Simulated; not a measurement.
# Birefringence of BN

BN, hexagonal, space group P6₃/mmc (No. 194); a = 2.504 Å and c = 7.010 Å. The run used PBEsol, from independent transitions between the bands, on a mesh of 15 × 15 × 5 k-points with the bands interpolated in between.

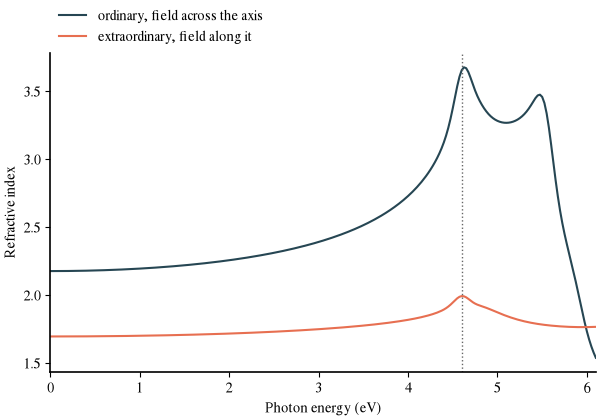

| photon energy (eV) | ordinary | extraordinary | difference |
| --- | --- | --- | --- |
| 0 | 2.178 | 1.697 | −0.481 |
| 1 | 2.196 | 1.702 | −0.494 |
| 2 | 2.257 | 1.718 | −0.539 |
| 3 | 2.392 | 1.750 | −0.642 |
| 4 | 2.730 | 1.819 | −0.911 |

In this calculation the crystal is optically negative below the gap: light polarised along the optic axis sees the lower index, and the difference far below the gap is −0.481. At 4.5 eV, just below the smallest vertical gap of 4.60 eV, it is −1.429. The dotted line marks that gap. The run leaves out local fields, which act differently on the two directions, so the difference may come out otherwise with them.

Excitons, which would raise the index near the gap, are left out. The smallest gap of all, 4.25 eV, is indirect; the weak absorption that sets in there needs phonons and is missing here. Since PBEsol tends to underestimate gaps, a measured index is probably lower.

Measured cost: 23 s on 4 threads of Intel Xeon at 2.50GHz (Skylake/Cascade Lake), shared host (SCF, optical response and bands, PBEsol, BN, 4 atoms, k-mesh 10×10×3, cutoff 420 eV, dense mesh 15×15×5).
